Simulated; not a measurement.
# NaCl: band edges and thermopower

NaCl (space group Fm3̄m, No. 225), a = 5.620 Å. Bands from the unnamed code (LDA, 18 × 18 × 18 k-points) were interpolated to a fine mesh. Transport follows from them with one relaxation time τ for all states and with bands that stay as they are when carriers are added. The cell is the measured one.

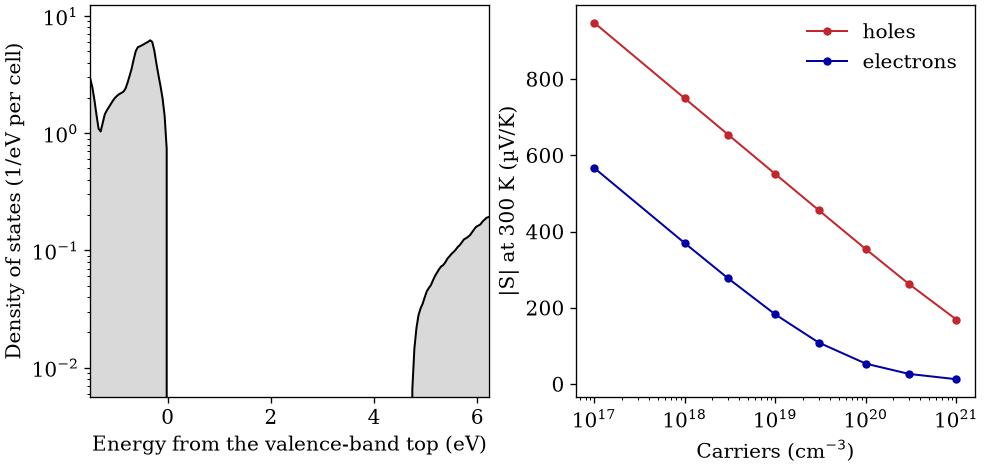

The computed gap is 4.73 eV; gaps from LDA are as a rule too small. Within 0.3 eV of the edges of the gap the cell has 0.87 states below and 0.0085 above, both spins counted. Where an edge holds more states, the same number of carriers leaves the Fermi level further out of the band, so |S| is larger for holes: 354 against 54 µV/K for electrons at 10²⁰ cm⁻³. A crystal with so wide a gap can hardly be doped like this; the curves show what its bands alone would give.

Wall times in the study that this comes from, which may hold more runs than are used here (unnamed code, LDA, NaCl, 2 atoms, k-mesh 8×8×8, cutoff 420 eV), all on 4 threads of Arm Neoverse V2, shared host:

| run | dense mesh | wall time |
| --- | --- | --- |
| SCF | – | 0.44 s |
| SCF, dense-mesh levels and bands, from a saved state | 18×18×18 | 1.4 s |
| SCF and states at listed k-points, from a saved state | – | 0.91 s |
